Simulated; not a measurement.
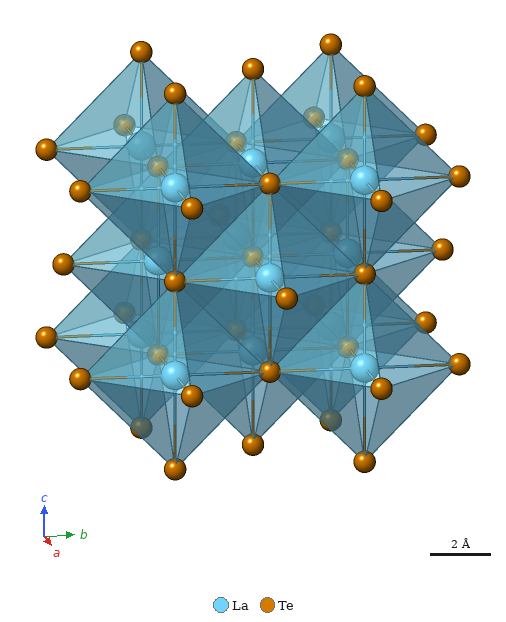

Fig. 1: The input geometry (polyhedral view of the cell 4 times as large as that of the calculation, set on its symmetry axes, seen slightly off an axis; polyhedra are completed across the faces of the cell).

# Single-point calculation, with input and output: LaTe

System: LaTe (Fm-3m, 2 atoms in the cell).
Method: DFT r2SCAN, scalar-relativistic, plane waves, PAW, no spin polarisation.

The structure derives from an entry of the Crystallography Open Database.

## Input
```yaml
crystal:
  lattice:
    - [0.0, 3.218, 3.218]
    - [3.218, 0.0, 3.218]
    - [3.218, 3.218, 0.0]
  atoms:
    - { symbol: La, position: [0.0, 0.0, 0.0] }
    - { symbol: Te, position: [0.5, 0.5, 0.5] }
basis:
  ecutwfc: 500
  fft_grid_basis: typed
kpoints:
  mp_grid: { grid: [8, 8, 8] }
hamiltonian:
  xc: r2scan
  pseudopotentials: { kind: paw }
scf:
  occupations: { method: gaussian, width: 0.05 }
output:
  forces: true
  stress: true
  eigenvalues: true
  bader: true
  write_density: true
  volumetric_format: npy
```

Hardware: 1 thread of Arm Neoverse N1, 98 GiB of memory available, shared host.

Launch command:
```bash
dft run input.yaml --threads 1 --pin off --max-ram 2560MiB --backend cpu --events-out ev --progress --plain --runs-dir out
```

## Output
```
Engine: dft, aarch64-unknown-linux-gnu
Pseudopotentials: kind: paw
Pseudopotential: La, paw, valence charge 11, recommended cutoff 500 eV (meta_gga), La.paw
Pseudopotential: Te, paw, valence charge 16, recommended cutoff 500 eV (meta_gga), Te.paw
Functional definition: r2SCAN
  parameter k0 = 0.174
  parameter k1 = 0.065
  parameter a1 = 4.9479
  exchange = r2scan_x(k0 = k0, k1 = k1, a1 = a1)
  correlation = r2scan_c
Crystal: 2 atoms, lattice volume = 66.648 Å³
Basis set: ecut = 500 eV, 1687 PW (Γ), exchange–correlation on 144×144×144 points (64 copies of the dense FFT grid, shifted against one another)
Bands: 18, of which v1, the nominal top of the filled ones, is band 14 counted from 1 (13 counted from 0)
Symmetry: 48 space group operations
Space group: Fm-3m (ITA 225), of the structure as read, at distance tolerance 4.1e-5 Å
k-points: 29 of 512
Non-local potential: La, projectors of the file, l = 0: 3, l = 1: 2, l = 2: 2, l = 3: 3
Non-local potential: Te, projectors of the file, l = 0: 2, l = 1: 2, l = 2: 2, l = 3: 2
PAW form: soft (Blöchl's): semilocal exchange-correlation on the pseudo side does not see the compensation charge
PAW frozen core: La, regenerated for the run's functional (the file was generated under x = pbe(κ = 0.804, μ = 0.2195149727645171), c = pbe(β = 0.06672455060314922))
PAW frozen core: Te, regenerated for the run's functional (the file was generated under x = pbe(κ = 0.804, μ = 0.2195149727645171), c = pbe(β = 0.06672455060314922))
PAW one-centre angular grid: La, 974 points (default); XC on 160 Gauss nodes
PAW one-centre angular grid: Te, 590 points (default); XC on 160 Gauss nodes
Initial density: superposition of atomic densities (neutral atoms: chi_scale 0, normalization atom), corrected by the library's trained network
Initial wavefunctions: pseudopotential atomic-orbital guess
Functional: x = r2scan, c = r2scan; τ floored in thin density (d = 2e-4 eV/Å³)
SCF iter   1: F=—  HF=-13263.126728 eV  |F-HF|=—  |Δ(HF+E_count)|=         —  Δρ=8.59e-3  dr2=7.01e-2  dr2_τ=3.52e-3  ethr=1.77e-3  ⟨swp⟩=5.7  Hψ=2499  notcnv=0
preconditioner: auto → Kerker (q_TF=auto, 2.347 Å⁻¹)  [metal: Δε(μ)=0.020 eV  Ē_g=7.086 eV  σ=0.050 eV  W_gap=0.22  n_scr=14 (ndim 8)  ℏωp=13.6 eV  f_vac=0.000  D(μ)=1.52/eV (n_scr^D=14)]
SCF iter   2: F=—  HF=-13263.163012 eV  |F-HF|=—  |Δ(HF+E_count)|=   3.63e-2  Δρ=4.18e-3  dr2=1.99e-2  dr2_τ=7.22e-4  ethr=2.60e-4  ⟨swp⟩=3.2  Hψ=1213  notcnv=0  defer=10
SCF iter   3: F=—  HF=-13263.157720 eV  |F-HF|=—  |Δ(HF+E_count)|=   5.29e-3  Δρ=8.43e-4  dr2=6.04e-4  dr2_τ=4.40e-5  ethr=7.37e-5  ⟨swp⟩=3.4  Hψ=1006  notcnv=0  defer=10
SCF iter   4: F=—  HF=-13263.157881 eV  |F-HF|=—  |Δ(HF+E_count)|=   1.60e-4  Δρ=3.04e-4  dr2=8.84e-5  dr2_τ=2.13e-6  ethr=2.24e-6  ⟨swp⟩=2.2  Hψ=909  notcnv=0  defer=10
SCF iter   5: F=—  HF=-13263.157884 eV  |F-HF|=—  |Δ(HF+E_count)|=   3.24e-6  Δρ=1.20e-4  dr2=1.39e-5  dr2_τ=1.67e-7  ethr=3.28e-7  ⟨swp⟩=2.0  Hψ=867  notcnv=0  defer=10
SCF iter   6: F=—  HF=-13263.157888 eV  |F-HF|=—  |Δ(HF+E_count)|=   4.53e-6  Δρ=2.38e-5  dr2=4.10e-7  dr2_τ=1.24e-8  ethr=5.16e-8  ⟨swp⟩=2.0  Hψ=735  notcnv=0  defer=10
SCF iter   7: F=-13263.157889 eV  HF=-13263.157889 eV  |F-HF|=2.20e-8  |Δ(HF+E_count)|=   4.16e-7  Δρ=7.65e-6  dr2=7.34e-8  dr2_τ=4.88e-10  ethr=3.70e-10  ⟨swp⟩=8.7  Hψ=2787  notcnv=0
SCF 1 converged in 7 iterations: F = -13263.157889 eV  dr2 = 7.34e-8
  greatest PAW one-centre occupation: 0.997 electrons in one spin orbital (limit 2), on the Te atom at site 1 (counted from 0), in its partial waves of l = 2
```

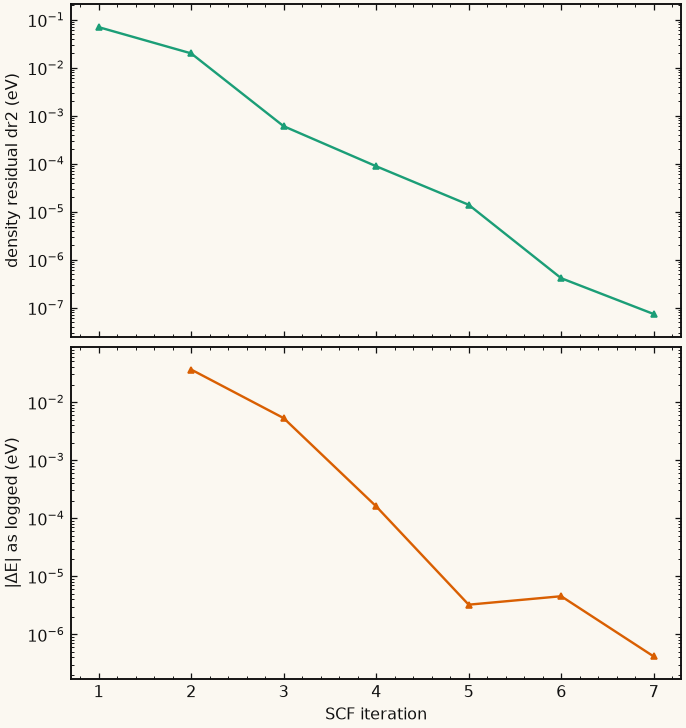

Fig. 2: Convergence of the self-consistent field: density residual dr2 and size of the energy change against the SCF iteration. The residual falls at every step.

```
SCF converged after 7 iterations
Free energy (F): -13263.157889 eV
Harris-Foulkes:  -13263.157889 eV  (|F-HF|=2.20e-8)
Internal energy: -13263.155887 eV  (E = F + TS)
E sigma→0 (E₀):  -13263.156888 eV
Entropy (-TS):   -0.002002 eV (-1.001 meV/atom)
Fermi energy:    11.749846 eV
--- Per-component energies (eV) ---
  E_band       = -296.043105
  E_kinetic    = 373.322987
  E_local      = -1630.884157  (includes V_loc(G=0)·N_el)
  E_nonlocal   = -214.728284
  E_hartree    = 945.452650
  E_xc         = -248.251482
  E_vxc        = -272.731934  (∫ρ·V_xc dr)
  E_paw        = -10125.680992  (= ΣΔE_a)
  E_vpaw       = -456.580914  (= ΣTr[D̂ρ^β])
  E_aug_tail   = -0.000038  (compensation charges beyond the density's cutoff)
  E_vtau       = 14.645617  (kinetic-family band-sum trace: ∫τ·v_τ [+ j·A + Jᵃ·Aᵃ] dr)
  E_ewald      = -2362.739939
  E_core_change = 0.353368  (= ΣΔE_core)
  E_smearing   = -0.002002  (= −TS)
  E_closure    = -0.000000  (closes the sum)
  Σ components = -13263.157889   (vs F -13263.157889, Δ=0.00e0)
--- Forces (eV/Å), atoms counted from 1 ---
  atom   1  La    -0.00000000     0.00000000     0.00000000
  atom   2  Te     0.00000000    -0.00000000    -0.00000000
  max |Σ_I F_I| component: 3.09e-29 eV/Å
--- Stress (GPa, compression-positive) ---
        1.693417      -0.000000      -0.000000
        0.000000       1.693417       0.000000
        0.000000      -0.000000       1.693417
  P = ⅓ Tr σ = 1.6934 GPa (16.934 kbar)
--- Band table (eV; the first three rows and the last of 29) ---
  k-point 0: bands = ["-26.7526", "-26.7526", "-26.7261", "-26.7261", "-26.7261", "-23.0434", "-6.2826", "-6.2826", "-6.2826", "-1.2543", "9.0594", "9.0594", "9.0594", "11.7196", "11.7196", "11.7196", "12.3807", "12.3807"]
  k-point 1: bands = ["-26.7527", "-26.7527", "-26.7261", "-26.7260", "-26.7260", "-23.0399", "-6.3637", "-6.2839", "-6.2839", "-1.0908", "8.4353", "8.6945", "8.6945", "11.7733", "11.9184", "11.9184", "12.7636", "12.7636"]
  k-point 2: bands = ["-26.7528", "-26.7528", "-26.7260", "-26.7258", "-26.7258", "-23.0313", "-6.5452", "-6.2869", "-6.2869", "-0.6933", "7.3311", "8.0656", "8.0656", "11.9503", "12.4007", "12.4007", "13.1505", "13.1505"]
  k-point 28: bands = ["-26.7557", "-26.7526", "-26.7257", "-26.7257", "-26.7249", "-23.0065", "-6.4883", "-6.4883", "-6.4510", "-0.6005", "7.3296", "7.8537", "7.8537", "12.2468", "12.2468", "13.2065", "13.2065", "13.2393"]
--- Bader charges: 2 sites ---
  site symbol  charge [e]  shift [e]
     0     La      1.4934     0.0000
     1     Te     -1.4934     0.0000
  estimated error of the sums over rays = 4.1e-4 e
```

## Summary

- outcome: converged
- space group (tolerance 0.01 Å): Fm-3m (225)
- electrons treated: 27
- free energy: −13263.1579 eV
- Fermi energy: 11.750 eV
- gap on the k-point mesh: none (metallic)
- pressure: 1.69 GPa
- largest force (length of the vector): under 0.001 eV/Å
- wall time: 21 s
- peak memory: 0.56 GiB
